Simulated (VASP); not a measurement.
**Core levels calculation, with input and output: AlPt (part 1 of 3)**

- system: AlPt (P2₁3, 32 atoms in the cell)
- method: Kohn-Sham DFT of a periodic cell, PBEsol, VASP PAW PBE potentials, recommended, no spin polarisation (VASP 6.6.1)

The structure derives from a Materials Project entry.

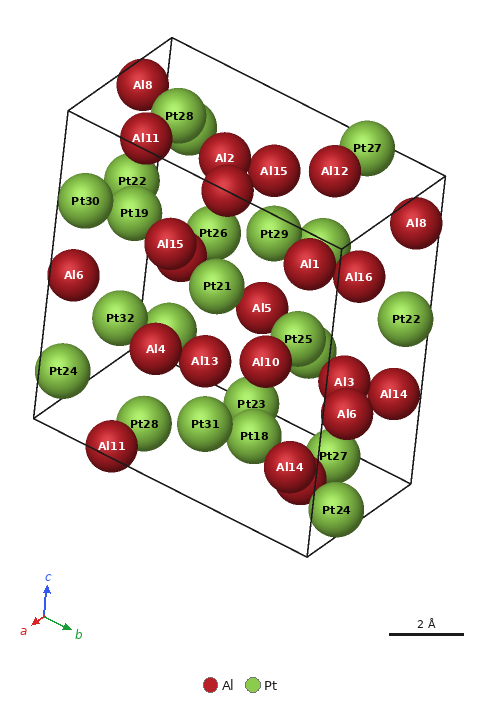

Fig. 1: The structure as given in the input (spheres-only view of the cell of the calculation, seen slightly off an axis; atoms are numbered from 1 in the order of the input).

## Key numbers

```tsv
quantity	value
outcome	converged
space group (tolerance 0.01 Å)	P2₁3 (198)
electrons treated	208
free energy	−210.5813 eV
Fermi energy of the self-consistent step	10.313 eV
gap on the k-point mesh	none (metallic)
pressure	−1.35 GPa
largest force (length of the vector)	0.067 eV/Å
hardware	8 threads of AMD EPYC (Zen 3), 1656 GiB of memory available, shared host
wall time	4.8 min (CPU time 37 min)
peak memory	0.82 GiB
```

Spin–orbit coupling is left out, which matters for Pt.

## INCAR
```
  PREC = Accurate
  ENCUT = 520
  EDIFF = 1E-6
  ISMEAR = 1
  SIGMA = 0.1
  LREAL = F
  LASPH = T
  NELM = 60
  ALGO = Fast
  ISIF = 2
  LWAVE = F
  LCHARG = F
  GGA = PS
  ICORELEVEL = 1
  KPAR = 8
```

## KPOINTS
```
regular mesh
0
Gamma
  5 5 5
```

## POSCAR
```
AlPt
1.0
   -4.8789320700      4.8789320700      4.8789320700
    4.8789320700     -4.8789320700      4.8789320700
    4.8789320700      4.8789320700     -4.8789320700
Al Pt
16 16
Direct
    0.8440321000      0.8440321000      0.8440321000
    0.3440321000      0.3440321000      0.8440321000
    0.3440321000      0.8440321000      0.3440321000
    0.8440321000      0.3440321000      0.3440321000
    0.2500000000      0.5000000000      0.4059679000
    0.7500000000      0.0000000000      0.4059679000
    0.7500000000      0.5000000000      0.9059679000
    0.2500000000      0.0000000000      0.9059679000
    0.4059679000      0.2500000000      0.5000000000
    0.9059679000      0.7500000000      0.5000000000
    0.9059679000      0.2500000000      0.0000000000
    0.4059679000      0.7500000000      0.0000000000
    0.5000000000      0.4059679000      0.2500000000
    0.0000000000      0.9059679000      0.2500000000
    0.0000000000      0.4059679000      0.7500000000
    0.5000000000      0.9059679000      0.7500000000
    0.1550630600      0.1550630600      0.1550630600
    0.6550630600      0.6550630600      0.1550630600
    0.6550630600      0.1550630600      0.6550630600
    0.1550630600      0.6550630600      0.6550630600
    0.7500000000      0.5000000000      0.5949369400
    0.2500000000      0.0000000000      0.5949369400
    0.2500000000      0.5000000000      0.0949369400
    0.7500000000      0.0000000000      0.0949369400
    0.5949369400      0.7500000000      0.5000000000
    0.0949369400      0.2500000000      0.5000000000
    0.0949369400      0.7500000000      0.0000000000
    0.5949369400      0.2500000000      0.0000000000
    0.5000000000      0.5949369400      0.7500000000
    0.0000000000      0.0949369400      0.7500000000
    0.0000000000      0.5949369400      0.2500000000
    0.5000000000      0.0949369400      0.2500000000
```

Launch command:
```bash
cat potpaw_PBE.64/Al/POTCAR potpaw_PBE.64/Pt/POTCAR > POTCAR
mpirun -np 8 vasp_std > vasp.out
```

## OSZICAR
```
N       E                     dE             d eps       ncg     rms          rms(c)
DAV:   1     0.104540363881E+04    0.10454E+04   -0.96183E+04  2728   0.154E+03
DAV:   2    -0.149826322099E+03   -0.11952E+04   -0.11287E+04  3028   0.295E+02
DAV:   3    -0.220718008168E+03   -0.70892E+02   -0.68915E+02  3296   0.597E+01
DAV:   4    -0.222139318321E+03   -0.14213E+01   -0.14117E+01  3120   0.900E+00
DAV:   5    -0.222168986531E+03   -0.29668E-01   -0.29604E-01  3160   0.129E+00    0.427E+01
RMM:   6    -0.211203132042E+03    0.10966E+02   -0.53854E+01  2729   0.188E+01    0.139E+01
RMM:   7    -0.210824704092E+03    0.37843E+00   -0.48449E+00  2917   0.442E+00    0.675E+00
RMM:   8    -0.210561168761E+03    0.26354E+00   -0.85801E-01  2869   0.194E+00    0.114E+00
RMM:   9    -0.210578868062E+03   -0.17699E-01   -0.20304E-01  3133   0.754E-01    0.665E-01
RMM:  10    -0.210580924036E+03   -0.20560E-02   -0.24840E-02  3032   0.352E-01    0.196E-01
RMM:  11    -0.210581153277E+03   -0.22924E-03   -0.10411E-02  3062   0.194E-01    0.694E-02
RMM:  12    -0.210581335602E+03   -0.18232E-03   -0.21476E-03  3223   0.854E-02    0.860E-02
RMM:  13    -0.210581412047E+03   -0.76446E-04   -0.45638E-04  3110   0.432E-02    0.176E-01
RMM:  14    -0.210581338753E+03    0.73294E-04   -0.17157E-04  2988   0.377E-02    0.351E-02
RMM:  15    -0.210581323455E+03    0.15298E-04   -0.62986E-05  3000   0.178E-02    0.206E-02
RMM:  16    -0.210581323887E+03   -0.43147E-06   -0.86050E-06  2779   0.658E-03
   1 F= -.21058132E+03 E0= -.21058408E+03  d E =0.827391E-02
```

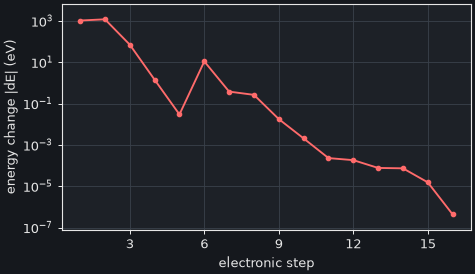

Fig. 2: Convergence of the self-consistent field: energy change |dE| against the electronic step. It takes 16 electronic steps. The density is held fixed in the first few steps, and dE rises again when its update begins.

## Parts of OUTCAR
```
PREC = Accurate
   ENCUT = 520
   EDIFF = 1E-6
   ISMEAR = 1
   LREAL = F
   LASPH = T
   NELM = 60
   ISIF = 2
   GGA = PS

 ion  position               nearest neighbor table
   1  0.844  0.844  0.844-  29 2.60  25 2.60  21 2.60  27 2.61  24 2.61  30 2.61  17 2.63   8 3.02
                            10 3.02  11 3.02  14 3.02  16 3.02   7 3.02
   2  0.344  0.344  0.844-  30 2.60  26 2.60  22 2.60  28 2.61  29 2.61  23 2.61  18 2.63   8 3.02
                             9 3.02  12 3.02  13 3.02  15 3.02   7 3.02
   3  0.344  0.844  0.344-  31 2.60  27 2.60  23 2.60  22 2.61  25 2.61  32 2.61  19 2.63   6 3.02
                             9 3.02  12 3.02  14 3.02  16 3.02   5 3.02
   4  0.844  0.344  0.344-  32 2.60  28 2.60  24 2.60  21 2.61  31 2.61  26 2.61  20 2.63   6 3.02
                            10 3.02  11 3.02  13 3.02  15 3.02   5 3.02
   5  0.250  0.500  0.406-  20 2.60  26 2.60  29 2.60  25 2.61  17 2.61  31 2.61  23 2.63   4 3.02
                             9 3.02  11 3.02  13 3.02  16 3.02   3 3.02
   6  0.750  0.000  0.406-  19 2.60  25 2.60  30 2.60  26 2.61  18 2.61  32 2.61  24 2.63   4 3.02
                            10 3.02  12 3.02  14 3.02  15 3.02   3 3.02
   7  0.750  0.500  0.906-  18 2.60  28 2.60  31 2.60  27 2.61  29 2.61  19 2.61  21 2.63   2 3.02
                             9 3.02  11 3.02  14 3.02  15 3.02   1 3.02
   8  0.250  0.000  0.906-  17 2.60  27 2.60  32 2.60  28 2.61  30 2.61  20 2.61  22 2.63   2 3.02
                            10 3.02  12 3.02  13 3.02  16 3.02   1 3.02
   9  0.406  0.250  0.500-  19 2.60  21 2.60  32 2.60  22 2.61  29 2.61  17 2.61  26 2.63  14 3.02
                             7 3.02  13 3.02   2 3.02   3 3.02   5 3.02
  10  0.906  0.750  0.500-  20 2.60  22 2.60  31 2.60  18 2.61  30 2.61  21 2.61  25 2.63  13 3.02
                             8 3.02   1 3.02  14 3.02   4 3.02   6 3.02
  11  0.906  0.250  0.000-  17 2.60  23 2.60  30 2.60  24 2.61  19 2.61  31 2.61  28 2.63  16 3.02
                             7 3.02  15 3.02   1 3.02   4 3.02   5 3.02
  12  0.406  0.750  0.000-  18 2.60  24 2.60  29 2.60  20 2.61  23 2.61  32 2.61  27 2.63  15 3.02
                             8 3.02   2 3.02  16 3.02   3 3.02   6 3.02
  13  0.500  0.406  0.250-  18 2.60  23 2.60  25 2.60  17 2.61  21 2.61  28 2.61  32 2.63  10 3.02
                             8 3.02   9 3.02   2 3.02   4 3.02   5 3.02
  14  0.000  0.906  0.250-  17 2.60  24 2.60  26 2.60  18 2.61  22 2.61  27 2.61  31 2.63   9 3.02
                             7 3.02   1 3.02  10 3.02   3 3.02   6 3.02
  15  0.000  0.406  0.750-  20 2.60  21 2.60  27 2.60  23 2.61  26 2.61  19 2.61  30 2.63  12 3.02
                             7 3.02  11 3.02   2 3.02   4 3.02   6 3.02
  16  0.500  0.906  0.750-  19 2.60  22 2.60  28 2.60  24 2.61  25 2.61  20 2.61  29 2.63  11 3.02
                             8 3.02   1 3.02  12 3.02   3 3.02   5 3.02
  17  0.155  0.155  0.155-   8 2.60  11 2.60  14 2.60   5 2.61  13 2.61   9 2.61   1 2.63  26 3.02
                            24 3.02  23 3.02  27 3.02  30 3.02  32 3.02
  18  0.655  0.655  0.155-   7 2.60  12 2.60  13 2.60   6 2.61  10 2.61  14 2.61   2 2.63  25 3.02
                            24 3.02  23 3.02  28 3.02  29 3.02  31 3.02
  19  0.655  0.155  0.655-   6 2.60   9 2.60  16 2.60  11 2.61  15 2.61   7 2.61   3 2.63  28 3.02
                            22 3.02  25 3.02  21 3.02  30 3.02  32 3.02
  20  0.155  0.655  0.655-   5 2.60  10 2.60  15 2.60  12 2.61   8 2.61  16 2.61   4 2.63  27 3.02
                            22 3.02  26 3.02  21 3.02  29 3.02  31 3.02
  21  0.750  0.500  0.595-   1 2.60   9 2.60  15 2.60  10 2.61  13 2.61   4 2.61   7 2.63  19 3.02
                            20 3.02  25 3.02  27 3.02  29 3.02  32 3.02
  22  0.250  0.000  0.595-   2 2.60  10 2.60  16 2.60   3 2.61  14 2.61   9 2.61   8 2.63  19 3.02
                            20 3.02  26 3.02  28 3.02  30 3.02  31 3.02
  23  0.250  0.500  0.095-   3 2.60  11 2.60  13 2.60  12 2.61   2 2.61  15 2.61   5 2.63  17 3.02
                            18 3.02  25 3.02  27 3.02  30 3.02  31 3.02
  24  0.750  0.000  0.095-   4 2.60  12 2.60  14 2.60   1 2.61  11 2.61  16 2.61   6 2.63  17 3.02
                            18 3.02  26 3.02  28 3.02  29 3.02  32 3.02
  25  0.595  0.750  0.500-   1 2.60   6 2.60  13 2.60   5 2.61   3 2.61  16 2.61  10 2.63  30 3.02
                            18 3.02  21 3.02  23 3.02  29 3.02  19 3.02
  26  0.095  0.250  0.500-   2 2.60   5 2.60  14 2.60   6 2.61   4 2.61  15 2.61   9 2.63  29 3.02
                            17 3.02  22 3.02  24 3.02  20 3.02  30 3.02
  27  0.095  0.750  0.000-   3 2.60   8 2.60  15 2.60   7 2.61  14 2.61   1 2.61  12 2.63  32 3.02
                            20 3.02  21 3.02  23 3.02  31 3.02  17 3.02
  28  0.595  0.250  0.000-   4 2.60   7 2.60  16 2.60   8 2.61  13 2.61   2 2.61  11 2.63  31 3.02
                            19 3.02  22 3.02  24 3.02  18 3.02  32 3.02
  29  0.500  0.595  0.750-   1 2.60   5 2.60  12 2.60   7 2.61   9 2.61   2 2.61  16 2.63  26 3.02
                            20 3.02  21 3.02  24 3.02  25 3.02  18 3.02
  30  0.000  0.095  0.750-   2 2.60   6 2.60  11 2.60   8 2.61  10 2.61   1 2.61  15 2.63  25 3.02
                            19 3.02  22 3.02  23 3.02  17 3.02  26 3.02
  31  0.000  0.595  0.250-   3 2.60   7 2.60  10 2.60   4 2.61   5 2.61  11 2.61  14 2.63  28 3.02
                            20 3.02  22 3.02  23 3.02  27 3.02  18 3.02
  32  0.500  0.095  0.250-   4 2.60   8 2.60   9 2.60   3 2.61   6 2.61  12 2.61  13 2.63  27 3.02
                            19 3.02  21 3.02  24 3.02  17 3.02  28 3.02

  LATTYP: Found a body centered cubic cell.
 ALAT       =     9.7578641400

  Lattice vectors:

 A1 = (  -4.8789320700,   4.8789320700,   4.8789320700)
 A2 = (   4.8789320700,  -4.8789320700,   4.8789320700)
 A3 = (   4.8789320700,   4.8789320700,  -4.8789320700)

Analysis of symmetry for initial positions (statically):
=====================================================================
 Subroutine PRICEL returns following result:

  LATTYP: Found a simple cubic cell.
 ALAT       =     4.8789320700

  Lattice vectors:

 A1 = (   0.0000000000,   4.8789320700,   0.0000000000)
 A2 = (   4.8789320700,   0.0000000000,   0.0000000000)
 A3 = (   0.0000000000,   0.0000000000,  -4.8789320700)

   4 primitive cells build up your supercell.

 Routine SETGRP: Setting up the symmetry group for a
 body centered cubic supercell.

 Subroutine GETGRP returns: Found 12 space group operations
 (whereof  3 operations were pure point group operations)
 out of a pool of 48 trial point group operations.

The static configuration has the point symmetry C_3 .
 The point group associated with its full space group is T   .

Analysis of symmetry for dynamics (positions and initial velocities):
=====================================================================
 Subroutine PRICEL returns following result:

  LATTYP: Found a simple cubic cell.
 ALAT       =     4.8789320700

  Lattice vectors:

 A1 = (   0.0000000000,   4.8789320700,   0.0000000000)
 A2 = (   4.8789320700,   0.0000000000,   0.0000000000)
 A3 = (   0.0000000000,   0.0000000000,  -4.8789320700)

   4 primitive cells build up your supercell.

 Routine SETGRP: Setting up the symmetry group for a
 body centered cubic supercell.

 Subroutine GETGRP returns: Found 12 space group operations
 (whereof  3 operations were pure point group operations)
 out of a pool of 48 trial point group operations.

The dynamic configuration has the point symmetry C_3 .
 The point group associated with its full space group is T   .

 Subroutine INISYM returns: Found 12 space group operations
 (whereof  3 operations are pure point group operations),
 and found     4 'primitive' translations

----------------------------------------------------------------------------------------

                                     Primitive cell

  volume of cell :     116.1380

  direct lattice vectors                    reciprocal lattice vectors
     0.000000000  4.878932070  0.000000000     0.000000000  0.204962886  0.000000000
     4.878932070  0.000000000  0.000000000     0.204962886  0.000000000  0.000000000
     0.000000000  0.000000000 -4.878932070     0.000000000  0.000000000 -0.204962886

  length of vectors
     4.878932070  4.878932070  4.878932070     0.204962886  0.204962886  0.204962886

  position of ions in fractional coordinates (direct lattice)
     0.844032100  0.844032100  0.155967900
     0.155967900  0.655967900  0.655967900
     0.655967900  0.344032100  0.844032100
     0.344032100  0.155967900  0.344032100
     0.155063060  0.155063060  0.844936940
     0.844936940  0.344936940  0.344936940
     0.344936940  0.655063060  0.155063060
     0.655063060  0.844936940  0.655063060

  ion indices of the primitive-cell ions
   primitive index   ion index
                 1           1
                 2           7
                 3          10
                 4          16
                 5          20
                 6          24
                 7          27
                 8          30

----------------------------------------------------------------------------------------

 KPOINTS: regular mesh

Automatic generation of k-mesh.
 Grid dimensions read from file:
 generate k-points for:    5    5    5

 Generating k-lattice:

  Cartesian coordinates                     Fractional coordinates (reciprocal lattice)
     0.000000000  0.020496289  0.020496289     0.200000000  0.000000000  0.000000000
     0.020496289  0.000000000  0.020496289     0.000000000  0.200000000  0.000000000
     0.020496289  0.020496289  0.000000000     0.000000000  0.000000000  0.200000000

  Length of vectors
     0.028986129  0.028986129  0.028986129

  Shift w.r.t. Gamma in fractional coordinates (k-lattice)
     0.000000000  0.000000000  0.000000000

 Subroutine IBZKPT returns following result:
 ===========================================

 Found     11 irreducible k-points:

 Following reciprocal coordinates:
            Coordinates               Weight
  0.000000  0.000000  0.000000      1.000000
  0.200000  0.000000  0.000000     12.000000
  0.400000  0.000000  0.000000     12.000000
  0.200000  0.200000  0.000000     24.000000
  0.400000  0.200000  0.000000     24.000000
  0.200000  0.200000  0.200000      8.000000
 -0.200000  0.200000  0.200000      6.000000
 -0.400000  0.400000  0.200000     12.000000
  0.200000 -0.200000  0.400000     12.000000
 -0.400000 -0.400000  0.200000      8.000000
 -0.400000  0.400000  0.400000      6.000000
   k-points           NKPTS =     11   k-points in BZ     NKDIM =     11   number of bands    NBANDS=    124
   number of dos      NEDOS =    301   number of ions     NIONS =     32
   total plane-waves  NPLWV = 262144
   dimension x,y,z NGX =    64 NGY =   64 NGZ =   64
   dimension x,y,z NGXF=   128 NGYF=  128 NGZF=  128
   ions per type =              16  16
   NGX,Y,Z   is equivalent  to a cutoff of  12.59, 12.59, 12.59 a.u.
   NGXF,Y,Z  is equivalent  to a cutoff of  25.18, 25.18, 25.18 a.u.
 SYSTEM =  unknown system
   PREC   = accura    normal or accurate (medium, high low for compatibility)
   ISTART =      0    job   : 0-new  1-cont  2-samecut
   ICHARG =      2    charge: 1-file 2-atom 10-const
   ISPIN  =      1    spin polarized calculation?
   LNONCOLLINEAR =      F non collinear calculations
   LSORBIT =      F    spin-orbit coupling
   LASPH  =      T    aspherical Exc in radial PAW
   ENCUT  =  520.0 eV  38.22 Ry    6.18 a.u.  15.71 15.71 15.71*2*pi/ulx,y,z
   NELM   =     60;   NELMIN=  2; NELMDL= -5     # of ELM steps
   EDIFF  = 0.1E-05   stopping-criterion for ELM
   LREAL  =      F    real-space projection
   EDIFFG = 0.1E-04   stopping-criterion for IOM
   NSW    =      0    number of steps for IOM
   IBRION =     -1    ionic relax: 0-MD 1-quasi-New 2-CG
   NFREE  =      0    steps in history (QN), initial steepest desc. (CG)
   ISIF   =      2    stress and relaxation
   ISYM   =      2    0-nonsym 1-usesym 2-fastsym
   POTIM  = 0.5000    time-step for ionic-motion
   TEBEG  =    0.0;   TEEND  =   0.0 temperature during run
   PSTRESS=    0.0 pullay stress
   NELECT =     208.0000    total number of electrons
   NUPDOWN=      -1.0000    fix difference up-down
   EMIN   =  10.00;   EMAX   =-10.00  energy-range for DOS
   EFERMI =   0.00;   METHOD = LEGACY
   ISMEAR =     1;   SIGMA  =   0.10  broadening in eV -4-tet -1-fermi 0-gaus
   EFERMI_NEDOS =   21; number of points for ismear=-14 and -15
   IALGO  =     68    algorithm
   IMIX   =      4    mixing-type and parameters
     AMIX     =   0.40;   BMIX     =  1.00
     AMIX_MAG =   1.60;   BMIX_MAG =  1.00
  volume/ion in A,a.u.               =      14.52        97.97
  Fermi-wavevector in a.u.,A,eV,Ry     =   1.252423  2.366737 21.341614  1.568564
  Thomas-Fermi vector in A             =   2.386324
   LORBIT       =      0    0 simple, 1 ext, 2 COOP (PROOUT), +10 PAW based schemes
   GGA     = PS    functional components
   LHFCALC =     F    Hartree Fock is set to
   AEXX    =    0.0000 exact exchange contribution
   IVDW    =     0    specifies the selected vdW correction
   LEPSILON=     F    determine dielectric tensor
   LRPA    =     F    only Hartree local field effects (RPA)
 non-spin polarized calculation
 RMM-DIIS sequential band-by-band and
 Methfessel and Paxton  Order N= 1 SIGMA  =   0.10
  energy-cutoff  :      520.00
  volume of cell :      464.55
 maximum number of plane-waves:     12538
   NGX = 31   NGY = 31   NGZ = 31

 number of electron     208.0000021 magnetization
```
